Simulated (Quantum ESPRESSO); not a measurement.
**CdS (Hawleyite): phonons under pressure, with a fit**

How do the zone-centre modes of CdS (Hawleyite) shift under hydrostatic pressure?

Main program and level: Quantum ESPRESSO 7.5; DFT LDA, scalar-relativistic, plane waves, GBRV ultrasoft pseudopotentials.

**1. The relaxed structure**

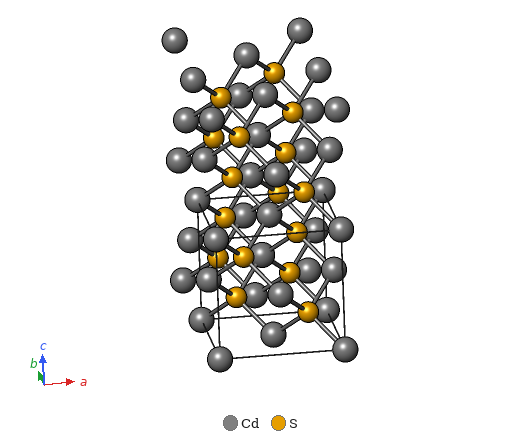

The cell as given, slightly off an axis (cadmium grey, sulfur orange). 1×2×2 cells are drawn. This picture shows the conventional cell, with its axes. Bonds to atoms that aren't drawn are left out. Some periodic images of atoms are drawn too.

Coordinates:

```xyz
2
Lattice="-2.8743 0.0000 2.8743 0.0000 2.8743 2.8743 -2.8743 2.8743 0.0000" Properties=species:S:1:pos:R:3 pbc="T T T"
Cd    0.0000    0.0000    0.0000
S    -1.4372    1.4372    1.4372
```

This is the cell after its relaxation at this level of theory, not the database cell from which that began.

**2. Runs at several pressures**

At each target pressure cell and atoms are relaxed, then the response at Γ is solved (no LO-TO term, no sum rule). Modes are followed by their symmetry labels, the optical ones numbered from below. Cutoff 50 Ry, k mesh 8×8×8. The relaxations use a cutoff a fifth higher.

From the response at 20 GPa:

The log of the run:

```text
[banners, grids, parts of the stress and lines that vanish by symmetry left out]
Program PHONON v.7.5
     Reading xml data from directory:

[...]
Exchange-correlation= PZ
                           (   1   1   0   0   0   0   0)
[...]
kinetic-energy cut-off    =      50.0000  Ry
     charge density cut-off    =     400.0000  Ry
     convergence threshold     =      1.0E-18
[...]
Exchange-correlation= PZ
                           (   1   1   0   0   0   0   0)
[...]
q = (   0.0000000   0.0000000   0.0000000 )
     25 Sym.Ops. (with q -> -q+G )
     G cutoff =  528.4653  (  35845 G-vectors)     FFT grid: ( 45, 45, 45)
     G cutoff =  264.2326  (  12675 G-vectors)  smooth grid: ( 36, 36, 36)
     number of k points=    29
[...]
Mode symmetry, T_d (-43m)  point group:
[...]
Dielectric constant
[...]
End of electric fields calculation
          Dielectric constant in cartesian axis
          (       7.013875298      -0.000000000       0.000000000 )
          (      -0.000000000       7.013875298       0.000000000 )
          (      -0.000000000       0.000000000       7.013875298 )
          Effective charges (d Force / dE) in cartesian axis without acoustic sum rule applied (asr)
           atom    1  Cd    Mean Z*:        1.91759
      Ex  (        1.91759       -0.00000       -0.00000 )
      Ey  (       -0.00000        1.91759        0.00000 )
      Ez  (       -0.00000        0.00000        1.91759 )
           atom    2  S     Mean Z*:       -1.94083
      Ex  (       -1.94083        0.00000        0.00000 )
      Ey  (        0.00000       -1.94083        0.00000 )
      Ez  (        0.00000        0.00000       -1.94083 )
          Effective charges Sum: Mean:       -0.02323
[...]
Effective charges (d Force / dE) in cartesian axis with asr applied:
           atom    1  Cd    Mean Z*:        1.92921
[...]
atom    2  S     Mean Z*:       -1.92921
[...]
Representation #   1 modes #   1   2   3
[...]
End of self-consistent calculation
     Convergence has been achieved
     Representation #   2 modes #   4   5   6
[...]
End of self-consistent calculation
     Convergence has been achieved
[...]
Dielectric constant in cartesian axis
          (       7.013875298      -0.000000000       0.000000000 )
          (      -0.000000000       7.013875298       0.000000000 )
          (      -0.000000000       0.000000000       7.013875298 )
          Effective charges (d Force / dE) in cartesian axis without acoustic sum rule applied (asr)
           atom    1  Cd    Mean Z*:        1.91759
      Ex  (        1.91759       -0.00000       -0.00000 )
      Ey  (       -0.00000        1.91759        0.00000 )
      Ez  (       -0.00000        0.00000        1.91759 )
           atom    2  S     Mean Z*:       -1.94083
      Ex  (       -1.94083        0.00000        0.00000 )
      Ey  (        0.00000       -1.94083        0.00000 )
      Ez  (        0.00000        0.00000       -1.94083 )
          Effective charges Sum: Mean:       -0.02323
[...]
Effective charges (d Force / dE) in cartesian axis with asr applied:
           atom    1  Cd    Mean Z*:        1.92921
[...]
atom    2  S     Mean Z*:       -1.92921
[...]
q = (    0.000000000   0.000000000   0.000000000 )
[...]
freq (    1) =      -0.226323 [THz] =      -7.549325 [cm-1]
     freq (    2) =      -0.226323 [THz] =      -7.549325 [cm-1]
     freq (    3) =      -0.226323 [THz] =      -7.549325 [cm-1]
     freq (    4) =      10.129032 [THz] =     337.868155 [cm-1]
     freq (    5) =      10.129032 [THz] =     337.868155 [cm-1]
     freq (    6) =      10.129032 [THz] =     337.868155 [cm-1]
[...]
Mode symmetry, T_d (-43m)  point group:
     freq (   1-   3) =         -7.5  [cm-1]   --> T_2  G_15 P_4   I+R
     freq (   4-   6) =        337.9  [cm-1]   --> T_2  G_15 P_4   I+R

   JOB DONE.
```

The run near 0.3 GPa is held back.

| pressure (GPa) | volume (Å³/atom) | T2 (cm⁻¹) |
| --- | --- | --- |
| -3.64 | 25.329 | 220.19 |
| 0.29 | 23.747 | ? |
| 4.19 | 22.608 | 270.73 |
| 8.21 | 21.683 | 290.55 |
| 12.24 | 20.926 | 307.93 |
| 16.26 | 20.287 | 323.59 |
| 20.28 | 19.735 | 337.87 |

**3. The fit**

With u = ln(V/V₀), counted from the first relaxed cell, a cubic through P(u) has the slope −B at u = 0, which gives B = 71 GPa. Polynomials ln ω = ln ω₀ − γ u + c u² + d u³ through the other rows give γ, and the pressure coefficient is dω/dP = γ ω₀ / B. The held-back run has u = 0.0000.

| mode | ω₀ (cm⁻¹) | γ | c | d | dω/dP (cm⁻¹/GPa) | secant from -4 to 8 GPa | predicted at 0.3 GPa |
| --- | --- | --- | --- | --- | --- | --- | --- |
| T2 | 248.3 | 1.802 | -0.88 | -0.7 | 6.34 | 5.94 | 248.3 |

**4. The run that was held back**

The log of the run:

```text
[banners, grids, parts of the stress and lines that vanish by symmetry left out]
[banner, memory and clock lines left out]
Program PHONON v.7.5

[...]
Exchange-correlation= PZ
                           (   1   1   0   0   0   0   0)
[...]
kinetic-energy cut-off    =      50.0000  Ry
     charge density cut-off    =     400.0000  Ry
     convergence threshold     =      1.0E-18
[...]
Exchange-correlation= PZ
                           (   1   1   0   0   0   0   0)
[...]
q = (   0.0000000   0.0000000   0.0000000 )
     25 Sym.Ops. (with q -> -q+G )
     G cutoff =  597.8583  (  43407 G-vectors)     FFT grid: ( 50, 50, 50)
     G cutoff =  298.9292  (  15353 G-vectors)  smooth grid: ( 36, 36, 36)
     number of k points=    29
[...]
Mode symmetry, T_d (-43m)  point group:
[...]
Dielectric constant
[...]
End of electric fields calculation
          Dielectric constant in cartesian axis
          (       7.622638986      -0.000000000       0.000000000 )
          (      -0.000000000       7.622638986      -0.000000000 )
          (       0.000000000      -0.000000000       7.622638986 )
          Effective charges (d Force / dE) in cartesian axis without acoustic sum rule applied (asr)
           atom    1  Cd    Mean Z*:        2.16583
      Ex  (        2.16583       -0.00000       -0.00000 )
      Ey  (       -0.00000        2.16583        0.00000 )
      Ez  (       -0.00000        0.00000        2.16583 )
           atom    2  S     Mean Z*:       -2.19177
      Ex  (       -2.19177       -0.00000       -0.00000 )
[...]
Representation #   1 modes #   1   2   3
[...]
End of self-consistent calculation
     Convergence has been achieved
     Representation #   2 modes #   4   5   6
[...]
End of self-consistent calculation
     Convergence has been achieved
[...]
Dielectric constant in cartesian axis
          (       7.622638986      -0.000000000       0.000000000 )
          (      -0.000000000       7.622638986      -0.000000000 )
          (       0.000000000      -0.000000000       7.622638986 )
          Effective charges (d Force / dE) in cartesian axis without acoustic sum rule applied (asr)
           atom    1  Cd    Mean Z*:        2.16583
      Ex  (        2.16583       -0.00000       -0.00000 )
      Ey  (       -0.00000        2.16583        0.00000 )
      Ez  (       -0.00000        0.00000        2.16583 )
           atom    2  S     Mean Z*:       -2.19177
      Ex  (       -2.19177       -0.00000       -0.00000 )
      Ey  (       -0.00000       -2.19177        0.00000 )
      Ez  (       -0.00000        0.00000       -2.19177 )
          Effective charges Sum: Mean:       -0.02594
[...]
Effective charges (d Force / dE) in cartesian axis with asr applied:
           atom    1  Cd    Mean Z*:        2.17880
[...]
atom    2  S     Mean Z*:       -2.17880
[...]
q = (    0.000000000   0.000000000   0.000000000 )
[...]
freq (    1) =      -0.196699 [THz] =      -6.561178 [cm-1]
     freq (    2) =      -0.196699 [THz] =      -6.561178 [cm-1]
     freq (    3) =      -0.196699 [THz] =      -6.561178 [cm-1]
     freq (    4) =       7.443343 [THz] =     248.283213 [cm-1]
     freq (    5) =       7.443343 [THz] =     248.283213 [cm-1]
     freq (    6) =       7.443343 [THz] =     248.283213 [cm-1]
[...]
Mode symmetry, T_d (-43m)  point group:
     freq (   1-   3) =         -6.6  [cm-1]   --> T_2  G_15 P_4   I+R
     freq (   4-   6) =        248.3  [cm-1]   --> T_2  G_15 P_4   I+R
```

It gives 248.28 (T2) cm⁻¹; the miss is 0.01 cm⁻¹.

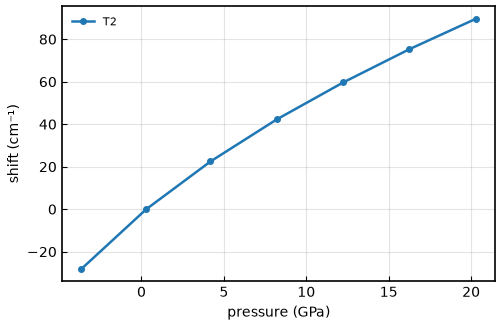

Shifts of the modes against pressure.

**5. What came out**

```yaml
pressure_coefficient_of_t2: 6.34 cm⁻¹/GPa
bulk_modulus: 70.5 GPa
```

In words: The T2 mode of CdS (Hawleyite) shifts by 6.3 cm⁻¹ a GPa at zero pressure. These are harmonic values at zero temperature for the structure held in this symmetry; a run at Γ can't show instabilities elsewhere in the zone, and a change of phase was not looked for.

Measured cost of this study's runs, whether or not they are used above (LDA, CdS, 2 atoms, k-mesh 8×8×8, cutoff 50 Ry), all on 4 MPI ranks of Arm Neoverse V1, shared host:

| program | run | runs | wall time |
| --- | --- | --- | --- |
| Quantum ESPRESSO's pw.x | SCF | 7 | 8.6 to 12 s each |
| Quantum ESPRESSO's ph.x | phonons by linear response | 7 | 2.1 to 2.4 min each |

Each time is that of one step. Some steps read the files of earlier runs, which need not all be listed here.

[Host names and launcher messages were left out of these logs when they were recorded.]

[Logs are printed without paths, hosts, clocks, repeated set-up lines and the standing remarks that a program may print on its own settings, such as how far it seeks lower states.]

[Hosts, paths, dates, database ids (printed as entryN), source tags and the programs' standing remarks are cut or masked in the printed files.]
